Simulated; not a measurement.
## Sn_Sr (+2) in a 54-atom cell of SrO (Fm-3m)

Aim: the structure, spin and electronic states of Sn_Sr in SrO (Fm-3m) with charge +2. The model is a cell of 54 host atoms with 1 Sr taken out and 1 Sn put in.

Main program and level: unnamed code; plane-wave PAW DFT, r2SCAN; relaxation and single points of a defect supercell at fixed charge in a uniform background.

## Step 1: Set-up

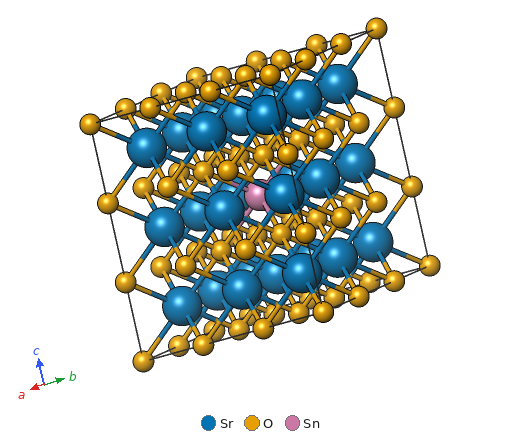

The cell as given, slightly off an axis (strontium blue, oxygen orange, tin pink). Bonds to atoms that aren't drawn are left out. Some periodic images of atoms are drawn too.

The cell holds 54 atoms: 26 Sr, 27 O and 1 Sn. Cell: a = 10.947 Å, b = 10.947 Å, c = 10.947 Å, α = 60.0°, β = 60.0°, γ = 60.0°. It derives from SrO (space group Fm-3m). Nearest the centre at fractional (0.500, 0.500, 0.500): Sn27 at 0.00 Å, O30 at 2.58 Å, O36 at 2.58 Å, O52 at 2.58 Å, O48 at 2.58 Å, O46 at 2.58 Å, O34 at 2.58 Å, Sr11 at 3.65 Å. The cell carries charge +2.

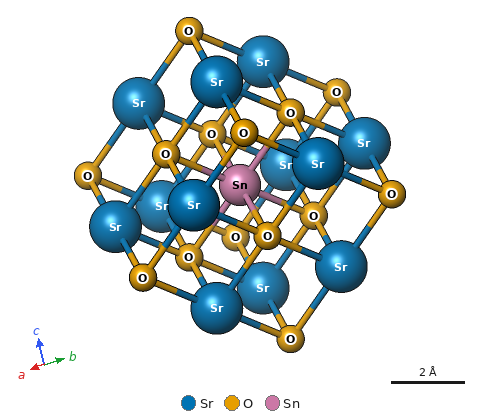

The atoms within 5 Å of the centre.

As a file:

```xyz
54
Lattice="0.0000 7.7404 7.7404 7.7404 0.0000 7.7404 7.7404 7.7404 0.0000" Properties=species:S:1:pos:R:3 pbc="T T T"
Sr    2.5801    2.5801    2.5801
O     0.0000    0.0000    0.0000
Sr    5.1603    5.1603    2.5801
O     2.5801    2.5801    0.0000
Sr    7.7404    7.7404    2.5801
O     5.1603    5.1603    0.0000
Sr    5.1603    2.5801    5.1603
O     2.5801    0.0000    2.5801
Sr    7.7404    5.1603    5.1603
O     5.1603    2.5801    2.5801
Sr   10.3205    7.7404    5.1603
O     7.7404    5.1603    2.5801
Sr    7.7404    2.5801    7.7404
O     5.1603    0.0000    5.1603
Sr   10.3205    5.1603    7.7404
O     7.7404    2.5801    5.1603
Sr   12.9007    7.7404    7.7404
O    10.3205    5.1603    5.1603
Sr    2.5801    5.1603    5.1603
O     0.0000    2.5801    2.5801
Sr    5.1603    7.7404    5.1603
O     2.5801    5.1603    2.5801
Sr    7.7404   10.3205    5.1603
O     5.1603    7.7404    2.5801
Sr    5.1603    5.1603    7.7404
O     2.5801    2.5801    5.1603
Sn    7.7404    7.7404    7.7404
O     5.1603    5.1603    5.1603
Sr   10.3205   10.3205    7.7404
O     7.7404    7.7404    5.1603
Sr    7.7404    5.1603   10.3205
O     5.1603    2.5801    7.7404
Sr   10.3205    7.7404   10.3205
O     7.7404    5.1603    7.7404
Sr   12.9007   10.3205   10.3205
O    10.3205    7.7404    7.7404
Sr    2.5801    7.7404    7.7404
O     0.0000    5.1603    5.1603
Sr    5.1603   10.3205    7.7404
O     2.5801    7.7404    5.1603
Sr    7.7404   12.9007    7.7404
O     5.1603   10.3205    5.1603
Sr    5.1603    7.7404   10.3205
O     2.5801    5.1603    7.7404
Sr    7.7404   10.3205   10.3205
O     5.1603    7.7404    7.7404
Sr   10.3205   12.9007   10.3205
O     7.7404   10.3205    7.7404
Sr    7.7404    7.7404   12.9007
O     5.1603    5.1603   10.3205
Sr   10.3205   10.3205   12.9007
O     7.7404    7.7404   10.3205
Sr   12.9007   12.9007   12.9007
O    10.3205   10.3205   10.3205
```

Known beforehand: the electronic dielectric constant, 3.86, and the static one, 21.43, computed on the host (DFPT, PBEsol, on the r2SCAN cell), and a cell off the functional's own equilibrium shifts the ionic part.

The cell's shortest repeat is 10.9 Å.

## Step 2: Geometry, r2SCAN

Random displacements of about 0.05 Å break the site symmetry at the start, so that the relaxation can reach a distorted minimum if there is one. Forces are taken at one point at (¼, ¼, ¼). The cell holds 2 electrons fewer than the neutral one, with a uniform background that keeps it neutral on the whole.

The input, qp2.relax/input.yaml:

```yaml
crystal:
  lattice:
    - [0.0, 2.58013597, 2.58013597]
    - [2.58013597, 0.0, 2.58013597]
    - [2.58013597, 2.58013597, 0.0]
  atoms:
    - { symbol: Sr, position: [0.5, 0.5, 0.5] }
    - { symbol: O, position: [0.0, 0.0, 0.0] }
  supercell: [3, 3, 3]
  defects: [{ substitution: { at: 26, symbol: Sn } }]
total_charge: 2
basis:
  ecutwfc: 500
  xc_grid: 2
hamiltonian:
  xc: r2scan
  pseudopotentials: { kind: paw, paw: { folder: soft_1 } }
kpoints:
  mp_grid: { grid: [1, 1, 1], shift: [0.25, 0.25, 0.25] }
scf:
  occupations: { method: fixed }
  max_iter: 100
output:
  forces: true
  charged_corrections: { epsilon: 3.86, static_epsilon: 21.43 }
relax:
  f_tol: 0.02
  max_steps: 80
  random_displacement: { amplitude: 0.05, seed: 3534 }
checkpoint:
  write: "../qp2.relax.run"
  compress: false
  write_wavefunctions: true
  write_every: 100000
```

On the command line:

```
> dft run input.yaml --threads 4 --pin off --max-ram 15073MiB --backend cpu --events-out ev --progress --plain --runs-dir out
```

Numbers of over 12 decimals in the logs are rounded to 6 here.

The log of the run:

```text
[... repeated set-up lines and file paths are left out, and long positions are rounded to six places ...]
Engine: dft, aarch64-unknown-linux-gnu
Pseudopotentials: kind: paw
Pseudopotential: Sr, paw, valence charge 10, recommended cutoff 500 eV (meta_gga), soft_1/Sr.paw
Pseudopotential: O, paw, valence charge 6, recommended cutoff 500 eV (meta_gga), soft_1/O.paw
Pseudopotential: Sn, paw, valence charge 14, recommended cutoff 500 eV (meta_gga), soft_1/Sn.paw
Functional definition: r2SCAN
  parameter k0 = 0.174
  parameter k1 = 0.065
  parameter a1 = 4.9479
  exchange = r2scan_x(k0 = k0, k1 = k1, a1 = a1)
  correlation = r2scan_c
Crystal: 54 atoms, lattice volume = 927.516 Å³
Basis set: ecut = 500 eV, 23505 PW (Γ), exchange–correlation on 160×160×160 points (8 copies of the dense FFT grid, shifted against one another)
Bands: 271, of which v1, the nominal top of the filled ones, is band 217 counted from 1 (216 counted from 0)
Symmetry: 1 space group operations
k-points: 1
Non-local potential: Sr, projectors of the file, l = 0: 3, l = 1: 2, l = 2: 2
Non-local potential: O, projectors of the file, l = 0: 2, l = 1: 2, l = 2: 1
Non-local potential: Sn, projectors of the file, l = 0: 2, l = 1: 2, l = 2: 2, l = 3: 1
PAW form: soft (Blöchl's): semilocal exchange-correlation on the pseudo side does not see the compensation charge
PAW frozen core: Sr, regenerated for the run's functional (the file was generated under x = pbe(κ = 0.804, μ = 0.219515), c = pbe(β = 0.066725))
PAW frozen core: O, regenerated for the run's functional (the file was generated under x = pbe(κ = 0.804, μ = 0.219515), c = pbe(β = 0.066725))
PAW frozen core: Sn, regenerated for the run's functional (the file was generated under x = pbe(κ = 0.804, μ = 0.219515), c = pbe(β = 0.066725))
PAW one-centre angular grid: Sr, 302 points (default); XC on 160 Gauss nodes
PAW one-centre angular grid: O, 302 points (default); XC on 160 Gauss nodes
PAW one-centre angular grid: Sn, 590 points (default); XC on 160 Gauss nodes
Initial density: superposition of atomic densities (chi_scale 0.1, normalization cell, long waves kept (reshape's long-wave potential 0.23 eV rms))
Initial wavefunctions: pseudopotential atomic-orbital guess
Functional: x = r2scan, c = r2scan; τ floored in thin density (d = 2e-4 eV/Å³)
SCF iter   1: F=—  HF=-113934.057254 eV  |F-HF|=—  |Δ(HF+E_count)|=         —  Δρ=7.15e-2  dr2=5.93e1  dr2_τ=2.09e0  ethr=3.10e-3  ⟨swp⟩=12.0  Hψ=1562  notcnv=0  defer=53
preconditioner: auto → Resta (q_TF=auto, 2.404 Å⁻¹)  ε∞=3.2  [insulator: Δε(μ)=2.073 eV  Ē_g=16.175 eV  n_scr=228 (ndim 8)  ℏωp=23.8 eV  f_vac=0.000  ε∞_Penn≈3.2]
SCF iter   2: F=—  HF=-113926.990230 eV  |F-HF|=—  |Δ(HF+E_count)|=    7.07e0  Δρ=3.10e-2  dr2=1.38e1  dr2_τ=1.12e0  ethr=3.10e-3  ⟨swp⟩=5.0  Hψ=568  notcnv=0  defer=50
SCF iter   3: F=—  HF=-113925.951511 eV  |F-HF|=—  |Δ(HF+E_count)|=    1.04e0  Δρ=1.72e-2  dr2=2.85e0  dr2_τ=2.30e-1  ethr=3.10e-3  ⟨swp⟩=8.0  Hψ=519  notcnv=0  defer=49
SCF iter   4: F=—  HF=-113926.254335 eV  |F-HF|=—  |Δ(HF+E_count)|=   3.03e-1  Δρ=6.93e-3  dr2=4.59e-1  dr2_τ=3.39e-2  ethr=6.57e-4  ⟨swp⟩=5.0  Hψ=493  notcnv=0  defer=51
SCF iter   5: F=—  HF=-113926.400388 eV  |F-HF|=—  |Δ(HF+E_count)|=   1.46e-1  Δρ=9.19e-3  dr2=8.90e-1  dr2_τ=6.59e-2  ethr=1.06e-4  ⟨swp⟩=4.0  Hψ=478  notcnv=0  defer=52
SCF iter   6: F=—  HF=-113926.284060 eV  |F-HF|=—  |Δ(HF+E_count)|=   1.16e-1  Δρ=1.79e-3  dr2=3.97e-2  dr2_τ=2.20e-3  ethr=1.06e-4  ⟨swp⟩=3.0  Hψ=482  notcnv=0  defer=52
SCF iter   7: F=—  HF=-113926.284471 eV  |F-HF|=—  |Δ(HF+E_count)|=   4.11e-4  Δρ=1.73e-3  dr2=3.17e-2  dr2_τ=2.44e-3  ethr=9.14e-6  ⟨swp⟩=6.0  Hψ=418  notcnv=0  defer=52
SCF iter   8: F=—  HF=-113926.282583 eV  |F-HF|=—  |Δ(HF+E_count)|=   1.89e-3  Δρ=4.16e-4  dr2=1.54e-3  dr2_τ=1.26e-4  ethr=7.31e-6  ⟨swp⟩=3.0  Hψ=306  notcnv=0  defer=52
SCF iter   9: F=—  HF=-113926.284545 eV  |F-HF|=—  |Δ(HF+E_count)|=   1.96e-3  Δρ=2.35e-4  dr2=4.70e-4  dr2_τ=4.85e-5  ethr=3.54e-7  ⟨swp⟩=2.0  Hψ=432  notcnv=0  defer=52
SCF iter  10: F=—  HF=-113926.284547 eV  |F-HF|=—  |Δ(HF+E_count)|=   2.05e-6  Δρ=7.17e-5  dr2=4.20e-5  dr2_τ=3.20e-6  ethr=1.08e-7  ⟨swp⟩=2.0  Hψ=386  notcnv=0  defer=52
SCF iter  11: F=—  HF=-113926.284558 eV  |F-HF|=—  |Δ(HF+E_count)|=   1.07e-5  Δρ=3.74e-5  dr2=1.24e-5  dr2_τ=1.24e-6  ethr=2.30e-9  ⟨swp⟩=5.0  Hψ=974  notcnv=0
SCF iter  12: F=-113926.284555 eV  HF=-113926.284558 eV  |F-HF|=2.52e-6  |Δ(HF+E_count)|=   1.45e-7  Δρ=1.88e-5  dr2=3.53e-6  dr2_τ=3.43e-7  ethr=2.30e-9  ⟨swp⟩=5.0  Hψ=791  notcnv=0
SCF 1 converged in 12 iterations: F = -113926.284555 eV  dr2 = 3.53e-6
  greatest PAW one-centre occupation: 0.992 electrons in one spin orbital (limit 2), on the Sn atom at site 26 (counted from 0), in its partial waves of l = 2
relax step   1: F+E_penalty+E_count = -113926.28455546 eV  Δ(F+E_penalty+E_count) = +0.000e0 eV  max|allowed force component| = 1.912e0 eV/Å  Δτ_max = 0.0000 Å  (12 SCF iters, dr2 threshold 1.00e-5 eV, accepted)
[... the SCF cycles and remarks between the steps are left out from here to the last step ...]
relax step   2: F+E_penalty+E_count = -113928.47437877 eV  Δ(F+E_penalty+E_count) = -2.190e0 eV  max|allowed force component| = 1.405e0 eV/Å  Δτ_max = 0.1989 Å  (7 SCF iters, dr2 threshold 1.00e-4 eV, accepted)
relax step   3: F+E_penalty+E_count = -113929.63240667 eV  Δ(F+E_penalty+E_count) = -1.158e0 eV  max|allowed force component| = 3.722e-1 eV/Å  Δτ_max = 0.1951 Å  (7 SCF iters, dr2 threshold 1.00e-4 eV, accepted)
relax step   4: F+E_penalty+E_count = -113929.81258390 eV  Δ(F+E_penalty+E_count) = -1.802e-1 eV  max|allowed force component| = 1.277e-1 eV/Å  Δτ_max = 0.0850 Å  (7 SCF iters, dr2 threshold 9.73e-6 eV, accepted)
relax step   5: F+E_penalty+E_count = -113929.82202734 eV  Δ(F+E_penalty+E_count) = -9.443e-3 eV  max|allowed force component| = 3.659e-2 eV/Å  Δτ_max = 0.0215 Å  (6 SCF iters, dr2 threshold 1.15e-6 eV, accepted)
SCF iter   1: F=—  HF=-113929.819979 eV  |F-HF|=—  |Δ(HF+E_count)|=         —  Δρ=2.17e-4  dr2=4.22e-4  dr2_τ=3.68e-3  ethr=9.89e-7  ⟨swp⟩=6.0  Hψ=679  notcnv=0  defer=51
SCF iter   2: F=—  HF=-113929.820802 eV  |F-HF|=—  |Δ(HF+E_count)|=   8.24e-4  Δρ=1.05e-4  dr2=8.64e-5  dr2_τ=9.15e-6  ethr=9.73e-8  ⟨swp⟩=2.0  Hψ=510  notcnv=0  defer=51
SCF iter   3: F=—  HF=-113929.822496 eV  |F-HF|=—  |Δ(HF+E_count)|=   1.69e-3  Δρ=5.05e-5  dr2=2.07e-5  dr2_τ=3.02e-6  ethr=1.99e-8  ⟨swp⟩=2.0  Hψ=400  notcnv=0  defer=51
SCF iter   4: F=—  HF=-113929.822495 eV  |F-HF|=—  |Δ(HF+E_count)|=   1.63e-6  Δρ=1.36e-5  dr2=1.27e-6  dr2_τ=1.38e-7  ethr=4.76e-9  ⟨swp⟩=2.0  Hψ=409  notcnv=0  defer=51
SCF iter   5: F=—  HF=-113929.822495 eV  |F-HF|=—  |Δ(HF+E_count)|=   5.45e-7  Δρ=4.94e-6  dr2=2.17e-7  dr2_τ=2.92e-8  ethr=2.93e-10  ⟨swp⟩=2.0  Hψ=441  notcnv=0  defer=51
SCF iter   6: F=-113929.822495 eV  HF=-113929.822495 eV  |F-HF|=1.42e-8  |Δ(HF+E_count)|=   3.19e-9  Δρ=2.23e-6  dr2=3.60e-8  dr2_τ=4.52e-9  ethr=2.30e-11  ⟨swp⟩=5.0  Hψ=940  notcnv=0
SCF 6 converged in 6 iterations: F = -113929.822495 eV  dr2 = 3.60e-8
relax step   6: F+E_penalty+E_count = -113929.82249509 eV  Δ(F+E_penalty+E_count) = -4.678e-4 eV  max|allowed force component| = 2.042e-3 eV/Å  Δτ_max = 0.0048 Å  (6 SCF iters, accepted)
NSCF: frozen V_eff on 1 k-points
the band table was solved once a step of the walk had ended and its energy, with any forces and stress, was formed, with the checks that follow a solve (1435 applications of the Hamiltonian). They found nothing against the state; [...]
iter 1 solved again at ethr=8.33e-12 eV; its pass at ethr=3.10e-3 eV (dr2=3.62e-8 eV) is discarded
SCF iter   1: F=—  HF=-113929.822495 eV  |F-HF|=—  |Δ(HF+E_count)|=         —  Δρ=2.23e-6  dr2=3.59e-8  dr2_τ=4.52e-9  ethr=8.33e-12  ⟨swp⟩=1.0  Hψ=753  notcnv=0
SCF iter   2: F=-113929.822495 eV  HF=-113929.822495 eV  |F-HF|=1.02e-10  |Δ(HF+E_count)|=  3.78e-10  Δρ=9.24e-7  dr2=6.28e-9  dr2_τ=1.20e-9  ethr=8.28e-12  ⟨swp⟩=4.0  Hψ=750  notcnv=0
SCF 7 converged in 2 iterations: F = -113929.822495 eV  dr2 = 6.28e-9
NSCF: frozen V_eff on 1 k-points
the band table was solved once a step of the walk had ended and its energy, with any forces and stress, was formed, with the checks that follow a solve (961 applications of the Hamiltonian). They found nothing against the state; [...]
SCF converged after 2 iterations
Free energy (F): -113929.822495 eV
Harris-Foulkes:  -113929.822495 eV  (|F-HF|=1.02e-10)
Internal energy: -113929.822495 eV  (E = F + TS)
E sigma→0 (E₀):  -113929.822495 eV
Fermi energy:    7.548354 eV
--- Per-component energies (eV) ---
  E_band       = -1965.673502
  E_kinetic    = 10843.035762
  E_local      = -24971.400153  (includes V_loc(G=0)·N_el)
  E_nonlocal   = 7578.606111
  E_hartree    = 7079.438710
  E_xc         = -6353.339213
  E_vxc        = -7325.949931  (∫ρ·V_xc dr)
  E_paw        = -79344.758540  (= ΣΔE_a)
  E_vpaw       = -2670.652439  (= ΣTr[D̂ρ^β])
  E_aug_tail   = 0.007383  (compensation charges beyond the density's cutoff)
  E_vtau       = 421.804099  (kinetic-family band-sum trace: ∫τ·v_τ [+ j·A + Jᵃ·Aᵃ] dr)
  E_ewald      = -28757.488524
  E_core_change = -3.924030  (= ΣΔE_core)
  E_smearing   = -0.000000  (= −TS)
  E_closure    = 0.000000  (closes the sum)
  E_deformation_potential = 36.953254  (in the stress; not in F)
  Σ components = -113929.822495   (vs F -113929.822495, Δ=0.00e0)
--- Forces (eV/Å), atoms counted from 1 ---
  atom   1  Sr    -0.00046282    -0.00006842    -0.00018540
  atom   2  O      0.00021091    -0.00009636    -0.00006734
  [... 6 atoms left out ...]
  atom   9  Sr    -0.00023803     0.00080127     0.00017449
  [... 1 atom left out ...]
  atom  11  Sr    -0.00002371    -0.00037211    -0.00069546
  [... 3 atoms left out ...]
  atom  15  Sr    -0.00021773    -0.00056855    -0.00018456
  [... 11 atoms left out ...]
  atom  27  Sn    -0.00127455    -0.00080573    -0.00065290
  [... 2 atoms left out ...]
  atom  30  O     -0.00068318    -0.00008312     0.00040203
  [... 3 atoms left out ...]
  atom  34  O     -0.00008012     0.00075745    -0.00033914
  [... 1 atom left out ...]
  atom  36  O     -0.00052952     0.00014212    -0.00022513
  [... 9 atoms left out ...]
  atom  46  O      0.00039575     0.00062217    -0.00049458
  [... 1 atom left out ...]
  atom  48  O     -0.00082423     0.00030734    -0.00067321
  [... 3 atoms left out ...]
  atom  52  O     -0.00035535    -0.00017909    -0.00007883
  [... 2 atoms left out ...]
  max |Σ_I F_I| component: 5.51e-3 eV/Å
--- Charged-cell corrections in eV (Makov–Payne, q = +2.000 e, ε = 21.430) ---
  F (periodic)     = -113929.822495  (uncorrected; the corrections below are reported, never added to it)
  E_corr1          = +0.398008  (monopole, q²α_M/2εL)
  F Makov-Payne    = -113929.424487  (F + E_corr1; no measured alignment; for a localised charge, not one spread in a band: unchecked)
  no potential alignment in this run, which stands beside a crystal: run the host's input off dft write-host-input, and read the two finished runs by dft place-levels (neither reads a slab, a wire or a sheet, whose cell leaves a vacuum)
--- Band table (eV) ---
  k-point 0: bands = ["-26.0629", "-26.0116", "-26.0101", "-26.0100", [... 263 left out ...] "15.4684", "15.6024", "15.8112", "15.8113"]
--- Relaxed structure (6 steps of the walk, 6 accepted, 0 SCFs on fresh bases) ---
  F+E_penalty+E_count = -113929.82249509 eV   max|allowed force component| = 2.042e-3 eV/Å
  atoms:
    - { symbol: Sr, position: [0.166844, 0.167928, 0.167509] }
    - { symbol: O, position: [-0.000334, 0.000654, 0.000279] }
    [... 6 atoms left out ...]
    - { symbol: Sr, position: [0.167173, 0.500676, 0.500248] }
    [... 1 atom left out ...]
    - { symbol: Sr, position: [0.167129, 0.500702, 0.832807] }
    [... 3 atoms left out ...]
    - { symbol: Sr, position: [0.167114, 0.833219, 0.500299] }
    [... 11 atoms left out ...]
    - { symbol: Sn, position: [0.499617, 0.500734, 0.500305] }
    [... 2 atoms left out ...]
    - { symbol: O, position: [0.358490, 0.359592, 0.641441] }
    [... 3 atoms left out ...]
    - { symbol: O, position: [0.358490, 0.641861, 0.359162] }
    [... 1 atom left out ...]
    - { symbol: O, position: [0.358471, 0.641868, 0.641438] }
    [... 9 atoms left out ...]
    - { symbol: O, position: [0.640759, 0.359600, 0.359160] }
    [... 1 atom left out ...]
    - { symbol: O, position: [0.640746, 0.359606, 0.641417] }
    [... 3 atoms left out ...]
    - { symbol: O, position: [0.640758, 0.641852, 0.359164] }
    [... 2 atoms left out ...]
```

The job ended after 2.4 min (4 threads of Arm Neoverse V1, shared host; peak memory 2.3 GiB).

The steps of the relaxation:

```
step  energy less that of the first step (eV)  largest force component (eV/Å)
   1                                   0.0000                          1.9119
   2                                  -2.1898                          1.4046
   3                                  -3.3479                          0.3722
   4                                  -3.5280                          0.1277
   5                                  -3.5375                          0.0366
   6                                  -3.5379                          0.0020
```

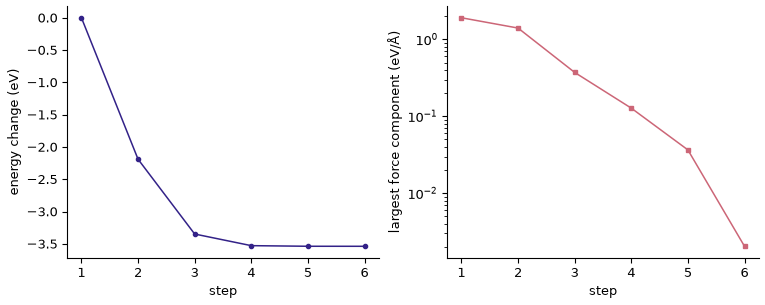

Energy and largest force along the relaxation.

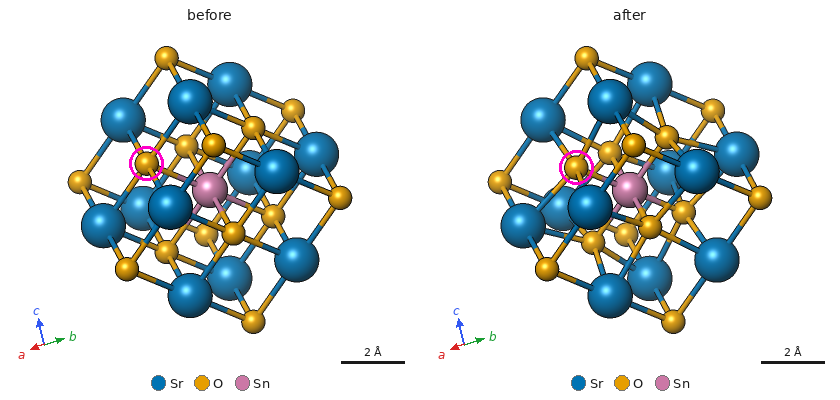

Before and after: the atoms that start within 5 Å of the centre. O48, which moves most, is ringed if it is among them.

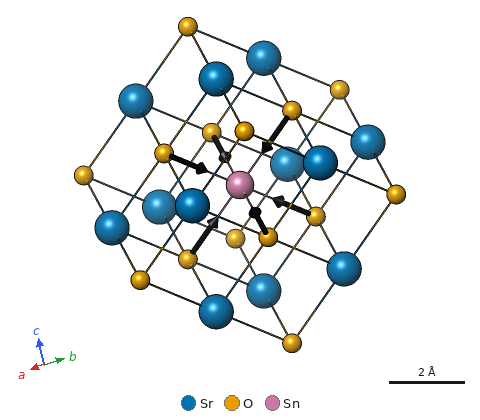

Displacements in the relaxation from the typed sites near the centre, exaggerated, the mean shift taken out; the longest in the cell stands for 0.40 Å.

The atoms that moved most (Å, from the sites as typed, ahead of the random displacement, the mean shift of all atoms taken out):

```
atom      dx      dy      dz  length
 O48   0.000  -0.396   0.000   0.396
 O46   0.396   0.000   0.000   0.396
 O30   0.000   0.000   0.395   0.395
 O52   0.000   0.000  -0.395   0.395
 O34   0.000   0.395   0.000   0.395
 O36  -0.395   0.000   0.000   0.395
Sr37  -0.032   0.001   0.001   0.032
Sr41  -0.001   0.032  -0.001   0.032
```

The largest force component ends at 0.0020 eV/Å, within the tolerance of 0.02 eV/Å. The energy fell by 3.54 eV, counted from the randomly displaced start.

Neighbours of Sn27 at the end:

```
atom  distance (Å)
 O48         2.185
 O52         2.185
 O36         2.185
 O30         2.185
 O34         2.185
 O46         2.185
Sr33         3.639
Sr29         3.640
Sr45         3.640
Sr15         3.640
Sr11         3.640
Sr21         3.640
Sr31         3.640
Sr43         3.640
 Sr9         3.640
Sr39         3.640
```

(Continued in part 2 of 2.)

[Logs are printed without paths, hosts, clocks, repeated set-up lines and the standing remarks that a program may print on its own settings, such as how far it seeks lower states.]

[Hosts, paths, dates, database ids (printed as entryN), source tags and the programs' standing remarks are cut or masked in the printed files.]

[A defect's name tells the site on which it was built; relaxed atoms can leave that site.]

[For some hosts the program warned that the k-mesh of the response run may be too coarse for force constants and the static dielectric constant; such warnings are not shown here.]
